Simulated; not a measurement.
**Si: density, localisation and related maps**

The calculation's input:

```
crystal:
  lattice:
    - [0.0, 2.72185119, 2.72185119]
    - [2.72185119, 0.0, 2.72185119]
    - [2.72185119, 2.72185119, 0.0]
  atoms:
    - { symbol: Si, position: [0.75, 0.75, 0.75] }
    - { symbol: Si, position: [0.5, 0.5, 0.5] }
basis:
  ecutwfc: 420
kpoints:
  mp_grid: { grid: [8, 8, 8] }
hamiltonian:
  xc: pbe
scf:
  occupations: { method: gaussian, width: 0.02 }
output:
  forces: true
  stress: true
  eigenvalues: true
  write_density: true
  write_potential: true
  elf: true
  volumetric_format: npy
relax:
  adjacent_minimum: "off"
  f_tol: 0.005
  max_steps: 80
  cell: { stress_tol: 0.05 }
```

Command:

```sh
dft run input.yaml --threads 8 --pin off --max-ram 20480MiB --backend cpu --events-out ev --progress --plain --runs-dir out
```

Below, planes, directions and counts refer to the conventional cell (a = 5.47 Å, b = 5.47 Å, c = 5.47 Å, α = 90.00°, β = 90.00°, γ = 90.00°).

The fields are those of the relaxed geometry.

Space group Fd-3m; a structure from a database of computed crystals, not necessarily the ambient phase.

Theory: DFT PBE, scalar-relativistic, plane waves, PAW.

The density is the valence pseudo-density of a PAW calculation; it isn't the true density close to the nuclei.

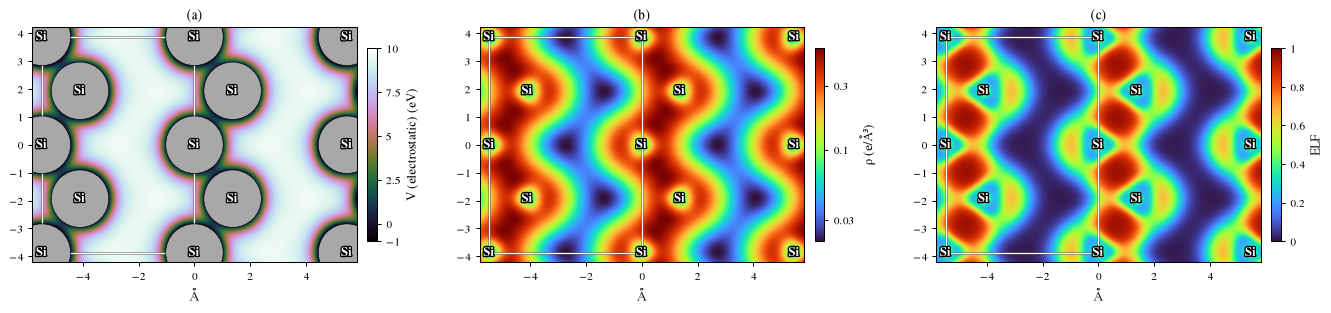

Figure 1. (a) electrostatic potential energy of an electron; (b) valence electron density; (c) electron localisation function on the (011) plane of the conventional cell. Grey discs cover the atomic cores in the potential map.

> Describe what can be read from this map.

- Atoms in the plane: Si.
- Si–Si (2.37 Å): ρ at the midpoint is about 0.56 e/Å³; the ELF peaks at about 0.95 between the atoms; localised, covalent bonding.
- Between the atoms the lowest density in this plane is 0.02 e/Å³.
- Outside the cores the potential energy rises away from the atoms and is highest about 2.4 Å from the nearest atoms; its zero is arbitrary.

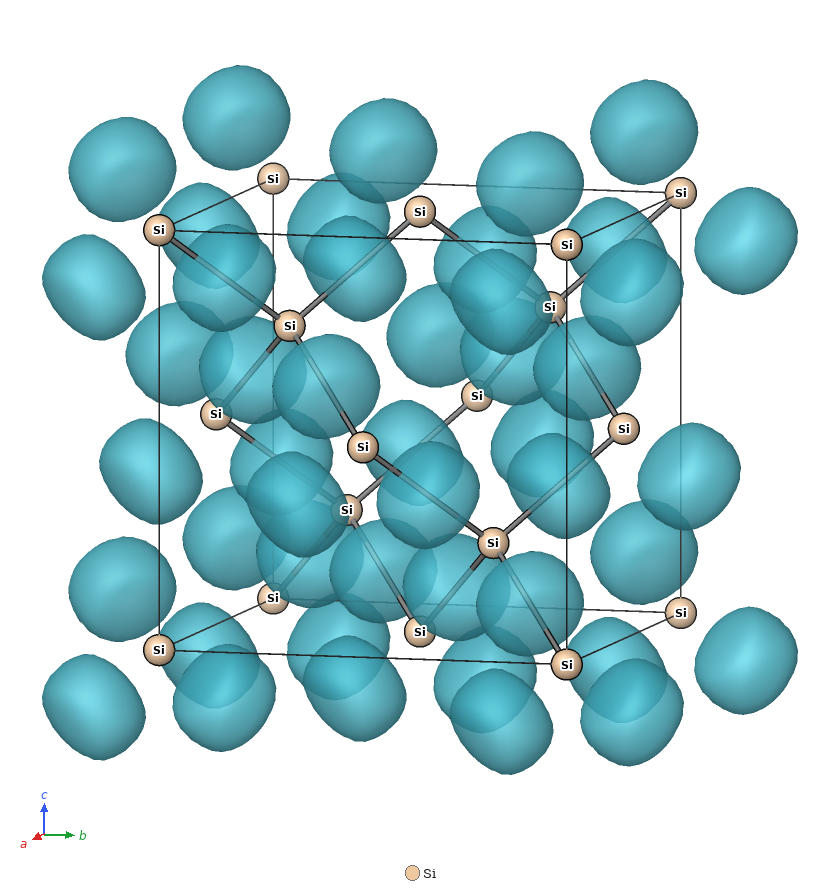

Figure 2. Isosurface of the electron localisation function at 0.8 (cyan), seen slightly off an axis. Core shells and regions of very low density are left out. Sticks mark near contacts.

> Identify the bonds, lone pairs and shells in this picture.

The ELF exceeds this value in 16 regions between bonded Si–Si atoms (shared pairs), counted in one cell of 8 atoms. Any copies at cell faces, edges or corners count once.

> Metal or insulator at this level of theory?

It is gapped, with a Kohn–Sham gap of 0.65 eV on the k-point mesh (the band edges may lie off the mesh, which would make the gap smaller).

The PBE cell relaxation behind this (2 atoms in its input) took 8.4 s (wall time) on 8 threads of Intel Xeon at 2.5 GHz (Skylake/Cascade Lake), with a peak memory of 0.34 GiB. The host was shared, so the time is rough. The program was a development build.
